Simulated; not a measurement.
# CoPtO2 (R-3m): phonon-mediated transition temperature

What Tc do the phonons of CoPtO2 (R-3m) give, and how does it depend on μ*? The cell shown first is a relaxed one, from steps not shown here.

Main program and level: unnamed code; DFT PBE, scalar-relativistic, plane waves, PAW; PAW set soft_1.

## (1) The cell after earlier relaxation steps

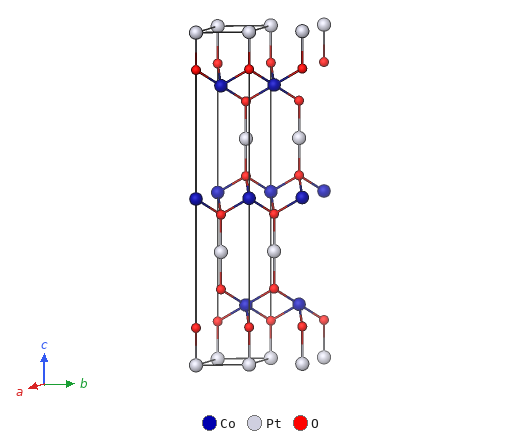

The starting structure, seen slightly off an axis (cobalt blue, platinum light grey, oxygen red). 1×2×1 cells are drawn. This picture shows the conventional cell, with its axes. Some periodic images of atoms are drawn too.

## (2) Coupling and resistivity: q 3×3×3, k 9×9×9, scattering 18×18×18

The run that gives the couplings also evaluates McMillan's and Allen and Dynes's formulas and, where asked, the Eliashberg equations, over a range of μ*.

Contents of input.yaml:

```yaml
crystal:
  lattice:
    - [1.4266996103, 0.823705404, 5.973014243]
    - [-1.4266996103, 0.823705404, 5.973014243]
    - [0.0, -1.6474108081, 5.973014243]
  atoms:
    - { symbol: Co, position: [0.5, 0.5, 0.5] }
    - { symbol: Pt, position: [0.0, 0.0, 0.0] }
    - { symbol: O, position: [0.8876484033, 0.8876484033, 0.8876484033] }
    - { symbol: O, position: [0.1123515967, 0.1123515967, 0.1123515967] }
kpoints:
  mp_grid: { grid: [9, 9, 9] }
hamiltonian:
  xc: pbe
  pseudopotentials: { kind: paw, paw: { folder: soft_1 } }
scf:
  occupations: { method: methfessel_paxton, width: 0.2 }
output:
  eigenvalues: true
phonons:
  method: dfpt
  qmesh: [3, 3, 3]
  temperatures: { t_max: 1000, t_step: 50 }
  qpath:
    path:
      - [[0.0, 0.0, 0.0], [0.5, 0.5, 0.5]]
      - [[0.5, 0.0, 0.0], [0.0, 0.0, 0.0]]
    npoints: 6
  electrical_resistivity:
    mesh: [18, 18, 18]
    temperatures: [20.0, 50.0, 80.0, 100.0, 150.0, 200.0, 273.0, 300.0, 400.0, 500.0, 600.0, 800.0]
  superconductivity: { mesh: [18, 18, 18] }
```

Started as:

```console
dft run input.yaml --threads 16 --pin off --max-ram 92160MiB --backend cuda --events-out ev --progress --plain --runs-dir out --max-vram 78GiB
```

Numbers of over 12 decimals in the logs are rounded to 6 here.

Log:

```text
Engine: dft, aarch64-unknown-linux-gnu
Pseudopotentials: kind: paw
Pseudopotential: Co, paw, valence charge 17, recommended cutoff 420 eV (normal), soft_1/Co.paw
Pseudopotential: Pt, paw, valence charge 18, recommended cutoff 420 eV (normal), soft_1/Pt.paw
Pseudopotential: O, paw, valence charge 6, recommended cutoff 420 eV (normal), soft_1/O.paw
Functional definition: PBE
  parameter kappa = 0.804
  parameter beta = 0.066725
  exchange = pbe_x(kappa = kappa, mu = beta*pi^2/3)
  correlation = pbe_c(beta = beta)
[...]
Crystal: 4 atoms, lattice volume = 42.116 Å³
Basis set: ecut = 420 eV, 835 PW (Γ), exchange–correlation on 90×90×90 points (8 copies of the dense FFT grid, shifted against one another)
Bands: 29, of which v1, the nominal top of the filled ones, is band 24 counted from 1 (23 counted from 0)
Symmetry: 12 space group operations
k-points: 85 of 729
Non-local potential: Co, projectors of the file, l = 0: 3, l = 1: 2, l = 2: 3, l = 3: 1
Non-local potential: Pt, projectors of the file, l = 0: 3, l = 1: 2, l = 2: 2, l = 3: 1
Non-local potential: O, projectors of the file, l = 0: 2, l = 1: 2, l = 2: 1
PAW form: soft (Blöchl's): semilocal exchange-correlation on the pseudo side does not see the compensation charge
PAW one-centre angular grid: Co, 590 points (default); XC on 64 Gauss nodes
PAW one-centre angular grid: Pt, 590 points (default); XC on 64 Gauss nodes
PAW one-centre angular grid: O, 110 points (default); XC on 64 Gauss nodes
Initial density: superposition of atomic densities (chi_scale 0.1, normalization cell, long waves kept (reshape's long-wave potential 0.27 eV rms))
Initial wavefunctions: pseudopotential atomic-orbital guess
[...]
Functional: x = pbe(κ = 0.804, μ = 0.219515), c = pbe(β = 0.066725)
SCF iter   1: F=—  HF=-18789.698702 eV  |F-HF|=—  |Δ(HF+E_count)|=         —  Δρ=4.33e-1  dr2=9.80e1  ethr=3.10e-3  ⟨swp⟩=4.8  Hψ=8349  notcnv=0
preconditioner: auto → Kerker (q_TF=auto, 2.779 Å⁻¹)  [metal: Δε(μ)=0.009 eV  Ē_g=10.847 eV  σ=0.200 eV  W_gap=0.04  n_scr=16 (ndim 8)  ℏωp=31.9 eV  f_vac=0.000  D(μ)=3.29/eV (n_scr^D=36)]
SCF iter   2: F=—  HF=-18784.767805 eV  |F-HF|=—  |Δ(HF+E_count)|=    4.93e0  S|Δr|=    0.00e0  Δρ=8.34e-2  dr2=1.39e0  ethr=3.10e-3  ⟨swp⟩=3.0  Hψ=6018  notcnv=0
[...]
SCF iter  15: F=-18784.148960 eV  HF=-18784.148960 eV  |F-HF|=0.00e0  |Δ(HF+E_count)|=  1.46e-11  S|Δr|=    0.00e0  Δρ=7.62e-8  dr2=3.38e-12  ethr=1.00e-12  ⟨swp⟩=5.3  Hψ=10303  notcnv=0
SCF 1 converged in 15 iterations: F = -18784.148960 eV  dr2 = 3.38e-12
  greatest PAW one-centre occupation: 1.000 electrons in one spin orbital (limit 2), on the Co atom at site 0 (counted from 0), in its partial waves of l = 1
phonons: the bands overlap, so this run is a metal and interpolates without the dipole-dipole term. If the crystal is really an insulator or semiconductor, its LO-TO splitting is missing
[...]
NSCF: frozen V_eff on 85 k-points, pencils in batches of 32, up to order 116
[...]
NSCF: frozen V_eff on 85 k-points
[...]
DFPT response loops at q = (0, 0, 0) (fractional): preconditioner auto → Kerker (q_TF=auto, 2.779 Å⁻¹) (partly filled bands, converged f_vac=0.006); β = 1.00, the filter's whole step (`scf.mixing.beta` (0.50) is not read by the response loops under this deck's `scf.mixing.preconditioner`; to damp them name `kerker` or `kerker_dos`, under which they read `scf.mixing.beta`, and type it under 1.00, their step now; both keys bind the ground state too); Anderson in place of MSR1; while a model of the screening serves, it and β = 1 on shorter waves in the place of filter and β
[...]
NSCF: frozen V_eff on 85 k-points
[...]
DFPT response loops at q = (0, 0, 0.333333) (fractional): mixed as the last ones told, above
[...]
DFPT response loops at q = (0, 0.333333, 0.333333) (fractional): mixed as the last ones told, above
[...]
DFPT response loops at q = (0, 0.333333, -0.333333) (fractional): mixed as the last ones told, above
[...]
DFPT response loops at q = (0.333333, 0.333333, 0.333333) (fractional): mixed as the last ones told, above
[...]
SCF 2 converged in 15 iterations: F = -18784.148960 eV  dr2 = 3.32e-12
[...]
SCF converged after 15 iterations
[...]
--- Electrical resistivity: potentials and phonons of a 3×3×3 supercell ---
  scattering by harmonic phonons alone, with no dipole-dipole term; scattering by other electrons, impurities, surfaces and spin disorder is left out, and so is spin–orbit coupling
  the resistivity is that of a variational response, whose dependence on the energy is improved iteratively
  at the Fermi level of each mesh (of a tensor a third of its trace):
           mesh   spin    states/(eV spin)  plasma energy (eV)         λ      λ_tr    ħω_log (meV)
       18×18×18                     0.1803              4.1079    0.0638    0.0609          16.030
          9×9×9                     0.3126              3.1902    0.0437    0.0527          19.220
  resistivity on the deck's mesh, µΩ·cm:
     T (K)       trace/3  mesh converged            xx            yy            zz    lowest order   relaxation time
     20.00     1.0974e-1              no     1.7076e-3     1.7076e-3     3.2581e-1       2.5964e-1         1.1493e-1
     50.00      4.3414e0              no     1.6874e-1     1.6874e-1      1.2687e1        7.0600e0          4.3834e0
     80.00      1.3284e1              no     5.6079e-1     5.6078e-1      3.8729e1        1.8401e1          1.3379e1
    100.00      1.9831e1              no     8.3210e-1     8.3210e-1      5.7830e1        2.6321e1          1.9961e1
    150.00      3.6446e1              no      1.4911e0      1.4911e0      1.0635e2        4.6224e1          3.6626e1
    200.00      5.2921e1              no      2.1428e0      2.1428e0      1.5448e2        6.5666e1          5.3112e1
    273.00      7.5673e1              no      3.0890e0      3.0890e0      2.2084e2        9.1836e1          7.5841e1
    300.00      8.3505e1              no      3.4369e0      3.4369e0      2.4364e2        1.0072e2          8.3658e1
    400.00      1.0944e2              no      4.7229e0      4.7229e0      3.1887e2        1.3073e2          1.0954e2
    500.00      1.3084e2              no      6.0423e0      6.0423e0      3.8044e2        1.6050e2          1.3087e2
    600.00      1.4802e2              no      7.3739e0      7.3739e0      4.2932e2        1.9536e2          1.4798e2
    800.00      1.7327e2              no      1.0133e1      1.0133e1      4.9956e2        2.8543e2          1.7278e2
  mean free path at 20 K (of a tensor a third of its trace): 113292 nm by what each carries, 83976 by the Fermi surface alone
  mean free path at 50 K (of a tensor a third of its trace): 1400 nm by what each carries, 1086 by the Fermi surface alone
  mean free path at 80 K (of a tensor a third of its trace): 380 nm by what each carries, 337 by the Fermi surface alone
  mean free path at 100 K (of a tensor a third of its trace): 246 nm by what each carries, 227 by the Fermi surface alone
  mean free path at 150 K (of a tensor a third of its trace): 132 nm by what each carries, 125 by the Fermi surface alone
  mean free path at 200 K (of a tensor a third of its trace): 90.3 nm by what each carries, 86.8 by the Fermi surface alone
  mean free path at 273 K (of a tensor a third of its trace): 61.7 nm by what each carries, 60.4 by the Fermi surface alone
  mean free path at 300 K (of a tensor a third of its trace): 55.2 nm by what each carries, 54.5 by the Fermi surface alone
  mean free path at 400 K (of a tensor a third of its trace): 39.5 nm by what each carries, 40.4 by the Fermi surface alone
  mean free path at 500 K (of a tensor a third of its trace): 30.3 nm by what each carries, 32.4 by the Fermi surface alone
  mean free path at 600 K (of a tensor a third of its trace): 24.3 nm by what each carries, 27.5 by the Fermi surface alone
  mean free path at 800 K (of a tensor a third of its trace): 16.9 nm by what each carries, 21.5 by the Fermi surface alone
  the resistivity times a path that all electrons share, by the Fermi surface of the deck's mesh alone (a third of the trace): 5.065e-14 Ω·m²
  not converged in the mesh (λ; λ_tr; the resistivity at 20 K by 120.08 %; the resistivity at 50 K by 85.01 %; the resistivity at 80 K by 84.66 %; the resistivity at 100 K by 84.13 %; the resistivity at 150 K by 82.80 %; the resistivity at 200 K by 81.65 %; the resistivity at 273 K by 80.13 %; the resistivity at 300 K by 79.60 %; the resistivity at 400 K by 77.60 %; the resistivity at 500 K by 75.56 %; the resistivit [...]
  vibrations of 27 cells: unjudged by the run; compare a larger repeat
  the changes of the potential over all sites missed a rigid shift's by 0.00 % (the site terms' by 0.00 %)
  at the force constants' own smearing the fine mesh and the k-points of their solves give squared frequencies that differ by 7.4 % of the larger at the most, at (0.3333, 0.3333, 0.3333)
--- Superconductivity: potentials and phonons of a 3×3×3 supercell ---
           mesh         λ    ħω_log (meV)  μ* declared at (meV)
       18×18×18    0.0638          16.030               20.713
          9×9×9    0.0437          19.220               32.837
  λ by the species' shares of the modes' patterns: Co 0.0029, Pt 0.0577, O 0.0032
  with the Fermi level up to 83.8 meV (the hardest mode) off, states and modes as they are: density of states 0.1788 to 1.3808 /eV of one spin and cell, λ 0.0530 to 0.2416
  transition temperature on the deck's mesh (K), isotropic and anisotropic, restricted to the Fermi surface (FSR) and over the full bandwidth (FBW), and the last with the density of states resolved in a narrower window:
        μ*   McMillan   Allen–Dynes      iso. FSR      iso. FBW    aniso. FSR    aniso. FBW  narrow window
      0.08          -             -    none_found    none_found    none_found    none_found     none_found
      0.10          -             -    none_found    none_found    none_found    none_found     none_found
      0.12          -             -    none_found    none_found    none_found    none_found     none_found
      0.13          -             -    none_found    none_found    none_found    none_found     none_found
      0.14          -             -    none_found    none_found    none_found    none_found     none_found
      0.16          -             -    none_found    none_found    none_found    none_found     none_found
      0.20          -             -    none_found    none_found    none_found    none_found     none_found
  none_found: no transition down to 0.1 K
  isotope coefficients −∂ln Tc/∂ln M under μ* = 0.13, the force constants as they are, of the isotropic transitions restricted to the Fermi surface and over the full bandwidth: Co - and -, Pt - and -, O - and -
  not converged in the mesh (λ): between neighbouring meshes, the two finest first, λ moves by 31.54 % and the anisotropic transition temperature over the full bandwidth at μ* = 0.13 by nothing (neither mesh has one); converged means that the two finest part by at most 2.00 % and 5.00 %
  vibrations of 27 cells: unjudged by the run; compare a larger repeat
  the changes of the potential over all sites missed a rigid shift's by 0.00 % (the site terms' by 0.00 %)
  at the force constants' own smearing the fine mesh and the k-points of their solves give squared frequencies that differ by 7.4 % of the larger at the most, at (0.3333, 0.3333, 0.3333)
```

The job ended after 81 s (1 × NVIDIA GB200 with 16 threads of Arm Neoverse V2, shared host; peak memory 4.6 GiB).

The column dr2 measures how far the density is from self-consistency, as an energy; F and HF (Harris–Foulkes) agree once it is small.

This run has no spin polarisation although its electron count is odd.

This step gave:

```
volume per atom                                                                : 10.53 Å³/atom
metallic on mesh                                                               : yes
gap on the k-mesh                                                              : 0 eV
zero-point energy                                                              : 0.2935 eV/cell
share of imaginary modes in the plain interpolation between solved wavevectors : 0
highest frequency, solved or plainly interpolated                              : 674.9 cm⁻¹
Debye temperature (second moment)                                              : 826 K
resistivity at 300 K                                                           : 83.51 μΩ cm, mean of the axes
coupling constant λ                                                            : 0.06383
density of states at the Fermi level                                           : 0.1803 states/eV a spin and cell
log mean phonon energy ħω_log                                                  : 16.03 meV
transport coupling constant λ_tr                                               : 0.07611, 0.07611, 0.03035 (xx, yy, zz)
Drude plasma energy                                                            : 5.026, 5.026, 0.3351 eV (xx, yy, zz)
resistivity times mean free path                                               : 17.62, 17.62, 1484 × 10⁻¹⁶ Ω m² (xx, yy, zz)
second-moment phonon energy ħω₂                                                : 20.71 meV
```

Transition temperatures:

```tsv
μ*
0.08
0.1
0.12
0.13
0.14
0.16
0.2
```

[end of part 1 of 2]

[Logs are printed without paths, hosts, clocks, repeated set-up lines and the standing remarks that a program may print on its own settings, such as how far it seeks lower states.]

[Hosts, paths, dates, database ids (printed as entryN), source tags and the programs' standing remarks are cut or masked in the printed files.]
